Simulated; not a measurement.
## Si_Cd in CdS (F-43m), charge −1

Wanted: the geometry of Si_Cd at charge −1 in CdS (F-43m), and the states that it brings. We take a cell of 54 host atoms with 1 Cd taken out and 1 Si put in.

Method: plane-wave PAW DFT, r2SCAN and PBEsol; relaxation and single points of a defect supercell at fixed charge in a uniform background.

**1. The starting structure**

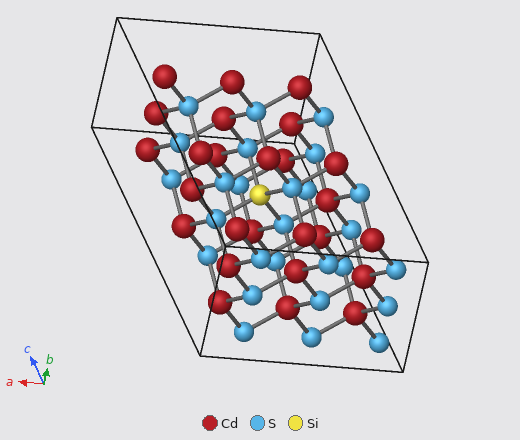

The starting structure, seen from a free direction (cadmium red, sulfur blue, silicon yellow).

The cell holds 54 atoms: 26 Cd, 27 S and 1 Si. Cell: a = 12.471 Å, b = 12.471 Å, c = 12.471 Å, α = 60.0°, β = 60.0°, γ = 60.0°. It derives from CdS (space group F-43m). Nearest the centre at fractional (0.667, 0.333, 0.667): Si47 at 0.00 Å, S40 at 2.55 Å, S28 at 2.55 Å, S22 at 2.55 Å, S24 at 2.55 Å, Cd37 at 4.16 Å, Cd51 at 4.16 Å, Cd45 at 4.16 Å. The cell carries charge −1.

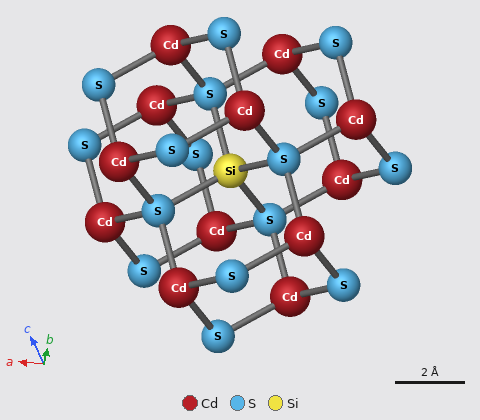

The atoms within 5 Å of the centre.

As a file:

```xyz
54
Lattice="0.0000 8.8180 8.8180 8.8180 0.0000 8.8180 8.8180 8.8180 0.0000" Properties=species:S:1:pos:R:3 pbc="T T T"
Cd    0.0000    0.0000    0.0000
S     4.4090    4.4090    4.4090
Cd    2.9393    2.9393    0.0000
S     7.3484    7.3484    4.4090
Cd    5.8787    5.8787    0.0000
S    10.2877   10.2877    4.4090
Cd    2.9393    0.0000    2.9393
S     7.3484    4.4090    7.3484
Cd    5.8787    2.9393    2.9393
S    10.2877    7.3484    7.3484
Cd    8.8180    5.8787    2.9393
S    13.2270   10.2877    7.3484
Cd    5.8787    0.0000    5.8787
S    10.2877    4.4090   10.2877
Cd    8.8180    2.9393    5.8787
S    13.2270    7.3484   10.2877
Cd   11.7574    5.8787    5.8787
S    16.1664   10.2877   10.2877
Cd    0.0000    2.9393    2.9393
S     4.4090    7.3484    7.3484
Cd    2.9393    5.8787    2.9393
S     7.3484   10.2877    7.3484
Cd    5.8787    8.8180    2.9393
S    10.2877   13.2270    7.3484
Cd    2.9393    2.9393    5.8787
S     7.3484    7.3484   10.2877
Cd    5.8787    5.8787    5.8787
S    10.2877   10.2877   10.2877
Cd    8.8180    8.8180    5.8787
S    13.2270   13.2270   10.2877
Cd    5.8787    2.9393    8.8180
S    10.2877    7.3484   13.2270
Cd    8.8180    5.8787    8.8180
S    13.2270   10.2877   13.2270
Cd   11.7574    8.8180    8.8180
S    16.1664   13.2270   13.2270
Cd    0.0000    5.8787    5.8787
S     4.4090   10.2877   10.2877
Cd    2.9393    8.8180    5.8787
S     7.3484   13.2270   10.2877
Cd    5.8787   11.7574    5.8787
S    10.2877   16.1664   10.2877
Cd    2.9393    5.8787    8.8180
S     7.3484   10.2877   13.2270
Cd    5.8787    8.8180    8.8180
S    10.2877   13.2270   13.2270
Si    8.8180   11.7574    8.8180
S    13.2270   16.1664   13.2270
Cd    5.8787    5.8787   11.7574
S    10.2877   10.2877   16.1664
Cd    8.8180    8.8180   11.7574
S    13.2270   13.2270   16.1664
Cd   11.7574   11.7574   11.7574
S    16.1664   16.1664   16.1664
```

The host's dielectric constants go in as inputs: 6.49 for the electrons alone, 10.34 with the ions, computed on the host (DFPT, PBEsol, on the r2SCAN cell), and a cell off the functional's own equilibrium shifts the ionic part.

The cell's shortest repeat is 12.5 Å.

The total moment is held at 1 μB.

**2. Geometry, r2SCAN**

Random displacements of about 0.05 Å break the site symmetry at the start, so that the relaxation can reach a distorted minimum if there is one. Forces are taken at one point at (¼, ¼, ¼). The cell holds 1 electron more than the neutral one, with a uniform background that keeps it neutral on the whole. The electron count is odd, so at least one spin is unpaired; this run locks the moment at 1 μB.

qm1_M1.relax/input.yaml reads:

```yaml
crystal:
  lattice:
    - [0.0, 2.93934313, 2.93934313]
    - [2.93934313, 0.0, 2.93934313]
    - [2.93934313, 2.93934313, 0.0]
  atoms:
    - { symbol: Cd, position: [0.0, 0.0, 0.0] }
    - { symbol: S, position: [0.75, 0.75, 0.75] }
  supercell: [3, 3, 3]
  defects: [{ substitution: { at: 46, symbol: Si } }]
total_charge: -1
basis:
  ecutwfc: 500
  xc_grid: 2
hamiltonian:
  xc: r2scan
  pseudopotentials: { kind: paw, paw: { folder: soft_1 } }
kpoints:
  mp_grid: { grid: [1, 1, 1], shift: [0.25, 0.25, 0.25] }
magnetization:
  spin_polarized: true
  initial_magnetization: 1
  spin_locking: { lock_magnetization: hard }
scf:
  occupations: { method: fixed }
  max_iter: 60
output:
  forces: true
  charged_corrections: { epsilon: 6.49, static_epsilon: 10.34 }
relax:
  f_tol: 0.02
  max_steps: 80
  random_displacement: { amplitude: 0.05, seed: 9885 }
checkpoint:
  write: "../qm1_M1.relax.run"
  compress: false
  write_wavefunctions: true
  write_every: 100000
```

Started as:

```console
dft run input.yaml --threads 4 --pin off --max-ram 15073MiB --backend cpu --events-out ev --progress --plain --runs-dir out
```

Numbers of over 12 decimals in the logs are rounded to 6 here.

Log:

```text
[... repeated set-up lines and file paths are left out, and long positions are rounded to six places ...]
Warning: This run holds its total moment fixed (magnetization.spin_locking.lock_magnetization: hard) and mixes its density by anderson or broyden (scf.mixing.algorithm, typed or taken by auto). [...]
Engine: dft, aarch64-unknown-linux-gnu
Pseudopotentials: kind: paw
Pseudopotential: Cd, paw, valence charge 20, recommended cutoff 500 eV (meta_gga), soft_1/Cd.paw
Pseudopotential: S, paw, valence charge 6, recommended cutoff 500 eV (meta_gga), soft_1/S.paw
Pseudopotential: Si, paw, valence charge 4, recommended cutoff 500 eV (meta_gga), soft_1/Si.paw
Functional definition: r2SCAN
  parameter k0 = 0.174
  parameter k1 = 0.065
  parameter a1 = 4.9479
  exchange = r2scan_x(k0 = k0, k1 = k1, a1 = a1)
  correlation = r2scan_c
Crystal: 54 atoms, lattice volume = 1371.338 Å³
Basis set: ecut = 500 eV, 34717 PW (Γ), exchange–correlation on 192×192×192 points (8 copies of the dense FFT grid, shifted against one another)
Bands: 413, of which v1, the nominal top of the filled ones, is band 344 counted from 1 (343 counted from 0)
Symmetry: 1 space group operations
k-points: 1
Non-local potential: Cd, projectors of the file, l = 0: 3, l = 1: 2, l = 2: 2, l = 3: 1
Non-local potential: S, projectors of the file, l = 0: 2, l = 1: 2, l = 2: 1
Non-local potential: Si, projectors of the file, l = 0: 2, l = 1: 2, l = 2: 1
PAW form: soft (Blöchl's): semilocal exchange-correlation on the pseudo side does not see the compensation charge
PAW frozen core: Cd, regenerated for the run's functional (the file was generated under x = pbe(κ = 0.804, μ = 0.219515), c = pbe(β = 0.066725))
PAW frozen core: S, regenerated for the run's functional (the file was generated under x = pbe(κ = 0.804, μ = 0.219515), c = pbe(β = 0.066725))
PAW frozen core: Si, regenerated for the run's functional (the file was generated under x = pbe(κ = 0.804, μ = 0.219515), c = pbe(β = 0.066725))
PAW one-centre angular grid: Cd, 590 points (default); XC on 160 Gauss nodes
PAW one-centre angular grid: S, 302 points (default); XC on 160 Gauss nodes
PAW one-centre angular grid: Si, 302 points (default); XC on 160 Gauss nodes
Initial density: superposition of atomic densities (chi_scale 0.1, normalization cell, long waves kept (reshape's long-wave potential 0.18 eV rms))
Starting moments: Σ|m| = 1 μB on 54 of 54 sites
Initial wavefunctions: pseudopotential atomic-orbital guess
Functional: x = r2scan, c = r2scan; τ floored in thin density (d = 2e-4 eV/Å³)
iter 1 solved again at ethr=1.80e-3 eV; its pass at ethr=3.10e-3 eV (dr2=1.24e1 eV) is discarded
SCF iter   1: F=—  HF=-240100.779348 eV  |F-HF|=—  |Δ(HF+E_count)|=         —  Δρ=1.50e-2 (↑1.40e-2 ↓1.50e-2)  dr2=1.23e1  dr2_τ=1.27e-1  dr2_m=1.22e-2  M=1.000 μB ∫|m|=1.005 μB  β_m=1.20  ethr=1.80e-3  ⟨swp⟩=1.0  Hψ=3316  notcnv=0  defer=124
preconditioner: auto → Resta (q_TF=auto, 2.431 Å⁻¹)  ε∞=4.3  [insulator: Δε(μ)=0.666 eV  Ē_g=12.089 eV  n_scr=330 (ndim 8)  ℏωp=21.9 eV  f_vac=0.071  ε∞_Penn≈4.3]
spin=Collinear: Resta preconditioning applied to the charge; magnetization (m = ρ↑ − ρ↓) channel mixes plain (no charge-response kernel on spin).
SCF iter   2: F=—  HF=-240100.449282 eV  |F-HF|=—  |Δ(HF+E_count)|=   3.30e-1  Δρ=1.04e-2 (↑1.04e-2 ↓1.03e-2)  dr2=5.73e0  dr2_τ=6.96e-2  dr2_m=6.86e-4  M=1.000 μB ∫|m|=1.076 μB  β_m=1.20  ethr=1.79e-3  ⟨swp⟩=2.5  Hψ=792  notcnv=0  defer=135  κ⁻¹=1.0e0(r=1)
SCF iter   3: F=—  HF=-240100.595794 eV  |F-HF|=—  |Δ(HF+E_count)|=   1.47e-1  Δρ=4.27e-3 (↑4.27e-3 ↓4.15e-3)  dr2=7.88e-1  dr2_τ=6.42e-3  dr2_m=1.52e-3  M=1.000 μB ∫|m|=1.141 μB  β_m=1.20  ethr=8.34e-4  ⟨swp⟩=3.5  Hψ=1253  notcnv=0  defer=133  κ⁻¹=4.9e-2(r=2)
SCF iter   4: F=—  HF=-240100.702890 eV  |F-HF|=—  |Δ(HF+E_count)|=   1.07e-1  Δρ=2.30e-3 (↑2.18e-3 ↓2.30e-3)  dr2=2.45e-1  dr2_τ=1.27e-3  dr2_m=7.43e-4  M=1.000 μB ∫|m|=1.084 μB  β_m=1.20  ethr=1.15e-4  ⟨swp⟩=2.5  Hψ=958  notcnv=0  defer=135  κ⁻¹=1.5e-2(r=3)
SCF iter   5: F=—  HF=-240100.744200 eV  |F-HF|=—  |Δ(HF+E_count)|=   4.13e-2  Δρ=7.94e-4 (↑6.47e-4 ↓7.94e-4)  dr2=2.54e-2  dr2_τ=1.52e-4  dr2_m=7.60e-4  M=1.000 μB ∫|m|=1.064 μB  β_m=1.20  ethr=3.57e-5  ⟨swp⟩=4.0  Hψ=1182  notcnv=0  defer=135  κ⁻¹=1.9e-3(r=4)
SCF iter   6: F=—  HF=-240100.749505 eV  |F-HF|=—  |Δ(HF+E_count)|=   5.30e-3  Δρ=4.62e-4 (↑4.62e-4 ↓4.29e-4)  dr2=9.72e-3  dr2_τ=6.74e-5  dr2_m=6.73e-5  M=1.000 μB ∫|m|=1.078 μB  β_m=1.20  ethr=3.70e-6  ⟨swp⟩=2.0  Hψ=846  notcnv=0  defer=135  κ⁻¹=9.1e-4(r=5)
SCF iter   7: F=—  HF=-240100.751738 eV  |F-HF|=—  |Δ(HF+E_count)|=   2.23e-3  Δρ=2.14e-4 (↑2.01e-4 ↓2.14e-4)  dr2=1.77e-3  dr2_τ=3.34e-5  dr2_m=1.54e-5  M=1.000 μB ∫|m|=1.084 μB  β_m=1.20  ethr=1.41e-6  ⟨swp⟩=2.5  Hψ=1358  notcnv=0  defer=135  κ⁻¹=4.6e-5(r=6)
SCF iter   8: F=—  HF=-240100.752621 eV  |F-HF|=—  |Δ(HF+E_count)|=   8.83e-4  Δρ=9.65e-5 (↑9.65e-5 ↓8.92e-5)  dr2=4.59e-4  dr2_τ=4.65e-6  dr2_m=7.65e-6  M=1.000 μB ∫|m|=1.076 μB  β_m=1.20  ethr=2.58e-7  ⟨swp⟩=2.0  Hψ=1175  notcnv=0  defer=135  κ⁻¹=2.2e-5(r=7)
SCF iter   9: F=—  HF=-240100.752886 eV  |F-HF|=—  |Δ(HF+E_count)|=   2.65e-4  Δρ=3.63e-5 (↑3.60e-5 ↓3.63e-5)  dr2=6.27e-5  dr2_τ=9.30e-7  dr2_m=1.22e-6  M=1.000 μB ∫|m|=1.076 μB  β_m=1.20  ethr=6.68e-8  ⟨swp⟩=2.0  Hψ=1175  notcnv=0  defer=135  κ⁻¹=5.3e-6(r=8)
SCF iter  10: F=—  HF=-240100.752910 eV  |F-HF|=—  |Δ(HF+E_count)|=   2.39e-5  Δρ=2.15e-5 (↑2.15e-5 ↓2.08e-5)  dr2=1.41e-5  dr2_τ=3.80e-7  dr2_m=3.92e-7  M=1.000 μB ∫|m|=1.078 μB  β_m=1.20  ethr=9.12e-9  ⟨swp⟩=2.0  Hψ=1175  notcnv=0  defer=135  κ⁻¹=2.3e-6(r=8)
SCF iter  11: F=—  HF=-240100.752919 eV  |F-HF|=—  |Δ(HF+E_count)|=   8.96e-6  Δρ=1.10e-5 (↑1.10e-5 ↓1.02e-5)  dr2=2.88e-6  dr2_τ=9.13e-8  dr2_m=1.37e-7  M=1.000 μB ∫|m|=1.078 μB  β_m=1.20  ethr=1.46e-9  ⟨swp⟩=4.0  Hψ=2320  notcnv=0  κ⁻¹=4.8e-6(r=8)
SCF iter  12: F=-240100.752920 eV  HF=-240100.752920 eV  |F-HF|=2.84e-8  |Δ(HF+E_count)|=   9.81e-7  Δρ=6.03e-6 (↑5.93e-6 ↓6.03e-6)  dr2=1.12e-6  dr2_τ=2.26e-8  dr2_m=1.97e-8  M=1.000 μB ∫|m|=1.078 μB  ethr=4.20e-10  ⟨swp⟩=3.0  Hψ=2000  notcnv=0
SCF 1 converged in 12 iterations: F = -240100.752920 eV  dr2 = 1.12e-6
  greatest PAW one-centre occupation: 1.002 electrons in one spin orbital (limit 2), on the Cd atom at site 30 (counted from 0), in its partial waves of l = 0
relax step   1: F+E_penalty+E_count = -240100.75292030 eV  Δ(F+E_penalty+E_count) = +0.000e0 eV  max|allowed force component| = 6.635e-1 eV/Å  Δτ_max = 0.0000 Å  (12 SCF iters, dr2 threshold 1.00e-5 eV, accepted)
[...]
SCF iter   4: F=—  HF=-240101.388142 eV  |F-HF|=—  |Δ(HF+E_count)|=   1.22e-4  Δρ=1.61e-5 (↑1.43e-5 ↓1.61e-5)  dr2=1.68e-5  dr2_τ=7.02e-8  dr2_m=9.76e-8  M=1.000 μB ∫|m|=1.141 μB  β_m=1.20  ethr=2.43e-8  ⟨swp⟩=2.0  Hψ=1387  notcnv=0  defer=126  κ⁻¹=1.1e-4(r=3)
SCF iter   5: F=—  HF=-240101.387358 eV  |F-HF|=—  |Δ(HF+E_count)|=   7.85e-4  Δρ=7.07e-6 (↑7.07e-6 ↓6.75e-6)  dr2=3.78e-6  dr2_τ=2.07e-8  dr2_m=4.32e-8  M=1.000 μB ∫|m|=1.141 μB  β_m=1.20  ethr=2.45e-9  ⟨swp⟩=2.0  Hψ=1179  notcnv=0  defer=126  κ⁻¹=6.7e-5(r=4)
SCF iter   6: F=—  HF=-240101.387359 eV  |F-HF|=—  |Δ(HF+E_count)|=   7.67e-7  Δρ=4.61e-6 (↑4.61e-6 ↓4.55e-6)  dr2=6.55e-7  dr2_τ=9.15e-9  dr2_m=1.39e-8  M=1.000 μB ∫|m|=1.141 μB  β_m=1.20  ethr=5.50e-10  ⟨swp⟩=2.0  Hψ=1179  notcnv=0  defer=126  κ⁻¹=2.7e-5(r=5)
SCF iter   7: F=—  HF=-240101.387359 eV  |F-HF|=—  |Δ(HF+E_count)|=   2.37e-7  Δρ=3.21e-6 (↑3.10e-6 ↓3.21e-6)  dr2=2.84e-7  dr2_τ=4.71e-9  dr2_m=1.69e-9  M=1.000 μB ∫|m|=1.141 μB  β_m=1.20  ethr=9.54e-11  ⟨swp⟩=2.0  Hψ=1179  notcnv=0  defer=126  κ⁻¹=9.7e-6(r=6)
SCF iter   8: F=—  HF=-240101.387359 eV  |F-HF|=—  |Δ(HF+E_count)|=   1.83e-7  Δρ=9.66e-7 (↑9.50e-7 ↓9.66e-7)  dr2=3.94e-8  dr2_τ=3.50e-10  dr2_m=2.38e-9  M=1.000 μB ∫|m|=1.141 μB  β_m=1.20  ethr=1.46e-11  ⟨swp⟩=3.0  Hψ=2864  notcnv=0  κ⁻¹=1.8e-6(r=7)
SCF iter   9: F=-240101.387359 eV  HF=-240101.387359 eV  |F-HF|=3.87e-9  |Δ(HF+E_count)|=   9.92e-9  Δρ=5.40e-7 (↑5.36e-7 ↓5.40e-7)  dr2=1.85e-8  dr2_τ=6.53e-11  dr2_m=2.24e-10  M=1.000 μB ∫|m|=1.141 μB  ethr=5.73e-12  ⟨swp⟩=4.0  Hψ=2164  notcnv=0
SCF 8 converged in 9 iterations: F = -240101.387359 eV  dr2 = 1.85e-8
relax step   8: F+E_penalty+E_count = -240101.38735911 eV  Δ(F+E_penalty+E_count) = -4.317e-4 eV  max|allowed force component| = 9.324e-3 eV/Å  Δτ_max = 0.0121 Å  (9 SCF iters, accepted)
NSCF: frozen V_eff on 1 k-points
the band table was solved once a step of the walk had ended and its energy, with any forces and stress, was formed, with the checks that follow a solve (3405 applications of the Hamiltonian). They found nothing against the state; [...]
iter 1 solved again at ethr=2.73e-12 eV; its pass at ethr=3.10e-3 eV (dr2=1.88e-8 eV) is discarded
SCF iter   1: F=—  HF=-240101.387359 eV  |F-HF|=—  |Δ(HF+E_count)|=         —  Δρ=5.40e-7 (↑5.36e-7 ↓5.40e-7)  dr2=1.85e-8  dr2_τ=6.53e-11  dr2_m=2.25e-10  M=1.000 μB ∫|m|=1.141 μB  β_m=1.20  ethr=2.73e-12  ⟨swp⟩=2.0  Hψ=2666  notcnv=0
SCF iter   2: F=-240101.387359 eV  HF=-240101.387359 eV  |F-HF|=3.41e-9  |Δ(HF+E_count)|=   4.05e-9  Δρ=4.01e-7 (↑3.94e-7 ↓4.01e-7)  dr2=1.09e-8  dr2_τ=3.19e-11  dr2_m=2.27e-11  M=1.000 μB ∫|m|=1.141 μB  ethr=2.70e-12  ⟨swp⟩=3.0  Hψ=1634  notcnv=0
SCF 9 converged in 2 iterations: F = -240101.387359 eV  dr2 = 1.09e-8
NSCF: frozen V_eff on 1 k-points
the band table was solved once a step of the walk had ended and its energy, with any forces and stress, was formed, with the checks that follow a solve (2378 applications of the Hamiltonian). They found nothing against the state; [...]
SCF converged after 2 iterations
Stability not checked: this state was not tested for a lower state beside it, because the mixer in use, unlike msr1, does not test its closes by its own steps (another_mixer; see scf.mixing.algorithm and scf.lower_state_search)
Magnetization: 1.0000 μB (344.0000 up, 343.0000 down)
Absolute magnetization: 1.1511 μB (∫|ρ↑−ρ↓|, with the PAW one-centre terms)
Spin contamination: 0.0052 ħ² per cell (⟨S²⟩ above its minimum at these occupations)
Per-site moments (μB) at R_I (Å): [(0.00672779, 1.048069), (0.00372383, 1.046390), (0.00639857, 1.045390), [... 51 left out ...]
Free energy (F): -240101.387359 eV
Harris-Foulkes:  -240101.387359 eV  (|F-HF|=3.41e-9)
Internal energy: -240101.387359 eV  (E = F + TS)
E sigma→0 (E₀):  -240101.387359 eV
Fermi energy:    8.341763 (↑ 8.341763, ↓ 7.613961) eV
--- Per-component energies (eV) ---
  E_band       = -14117.006864
  E_kinetic    = 14345.638573
  E_local      = -107789.937305  (includes V_loc(G=0)·N_el)
  E_nonlocal   = 4112.652694
  E_hartree    = 49073.110370
  E_xc         = -6186.197241
  E_vxc        = -8092.603445  (∫ρ·V_xc dr)
  E_paw        = -124348.520458  (= ΣΔE_a)
  E_vpaw       = -15342.287993  (= ΣTr[D̂ρ^β])
  E_aug_tail   = 0.000354  (compensation charges beyond the density's cutoff)
  E_vtau       = 503.311201  (kinetic-family band-sum trace: ∫τ·v_τ [+ j·A + Jᵃ·Aᵃ] dr)
  E_ewald      = -69290.410328
  E_core_change = -17.724018  (= ΣΔE_core)
  E_smearing   = -0.000000  (= −TS)
  E_closure    = 0.000000  (closes the sum)
  E_deformation_potential = -12.373218  (in the stress; not in F)
  Σ components = -240101.387359   (vs F -240101.387359, Δ=0.00e0)
--- Forces (eV/Å), atoms counted from 1 ---
  atom   1  Cd    -0.00032229    -0.00058761    -0.00045552
  atom   2  S      0.00068333    -0.00011418     0.00038895
  [... 19 atoms left out ...]
  atom  22  S     -0.00767417    -0.00635136    -0.00806596
  [... 1 atom left out ...]
  atom  24  S      0.00231167     0.00164133    -0.00165348
  atom  25  Cd    -0.00134374     0.00089456     0.00351818
  [... 2 atoms left out ...]
  atom  28  S      0.00652964    -0.00032878     0.00198758
  [... 8 atoms left out ...]
  atom  37  Cd     0.00274242    -0.00468659     0.00343666
  [... 2 atoms left out ...]
  atom  40  S     -0.00658483     0.00628083     0.00684404
  atom  41  Cd     0.00055832     0.00014257     0.00014595
  [... 1 atom left out ...]
  atom  43  Cd    -0.00205294    -0.00224604    -0.00193119
  [... 3 atoms left out ...]
  atom  47  Si     0.00935922     0.00478823     0.00412490
  [... 5 atoms left out ...]
  atom  53  Cd    -0.00364130    -0.00261308    -0.00358919
  [... 1 atom left out ...]
  max |Σ_I F_I| component: 2.78e-3 eV/Å
--- Charged-cell corrections in eV (Makov–Payne, q = -1.000 e, ε = 10.340) ---
  F (periodic)     = -240101.387359  (uncorrected; the corrections below are reported, never added to it)
  E_corr1          = +0.181020  (monopole, q²α_M/2εL)
  F Makov-Payne    = -240101.206339  (F + E_corr1; no measured alignment; for a localised charge, not one spread in a band: unchecked)
  no potential alignment in this run, which stands beside a crystal: run the host's input off dft write-host-input, and read the two finished runs by dft place-levels (neither reads a slab, a wire or a sheet, whose cell leaves a vacuum)
--- Band table (eV) ---
  k-point 0 ↑: bands = ["-97.9632", "-97.9622", "-97.9620", "-97.8810", [... 405 left out ...] "13.7425", "13.7658", "13.8223", "13.8600"]
  k-point 0 ↓: bands = ["-97.9632", "-97.9622", "-97.9620", "-97.8803", [... 405 left out ...] "13.7644", "13.7829", "13.8488", "13.8797"]
--- Relaxed structure (8 steps of the walk, 8 accepted, 0 SCFs on fresh bases) ---
  F+E_penalty+E_count = -240101.38735911 eV   max|allowed force component| = 9.324e-3 eV/Å
  atoms:
    - { symbol: Cd, position: [-0.001810, -0.001538, -0.001405] }
    - { symbol: S, position: [0.251548, 0.250605, 0.252662] }
    [... 19 atoms left out ...]
    - { symbol: S, position: [0.599806, 0.267919, 0.600327] }
    [... 1 atom left out ...]
    - { symbol: S, position: [0.578955, 0.245963, 0.917703] }
    - { symbol: Cd, position: [0.328204, 0.331811, 0.003651] }
    [... 2 atoms left out ...]
    - { symbol: S, position: [0.579110, 0.585002, 0.578426] }
    [... 8 atoms left out ...]
    - { symbol: Cd, position: [0.664373, -0.004671, 0.003677] }
    [... 2 atoms left out ...]
    - { symbol: S, position: [0.915352, 0.247456, 0.579714] }
    - { symbol: Cd, position: [0.668522, 0.009404, 0.669089] }
    [... 1 atom left out ...]
    - { symbol: Cd, position: [0.662130, 0.329900, 0.003680] }
    [... 3 atoms left out ...]
    - { symbol: Si, position: [0.676114, 0.344584, 0.677036] }
    [... 5 atoms left out ...]
    - { symbol: Cd, position: [0.662175, 0.671191, 0.662372] }
    [... 1 atom left out ...]
```

The job ended after 13 min (4 threads of Arm Neoverse V2, shared host; peak memory 8 GiB; 50 min of CPU time).

[end of part 1 of 2]

[Logs are printed without paths, hosts, clocks, repeated set-up lines and the standing remarks that a program may print on its own settings, such as how far it seeks lower states.]

[Hosts, paths, dates, database ids (printed as entryN), source tags and the programs' standing remarks are cut or masked in the printed files.]

[A defect's name tells the site on which it was built; relaxed atoms can leave that site.]

[For some hosts the program warned that the k-mesh of the response run may be too coarse for force constants and the static dielectric constant; such warnings are not shown here.]
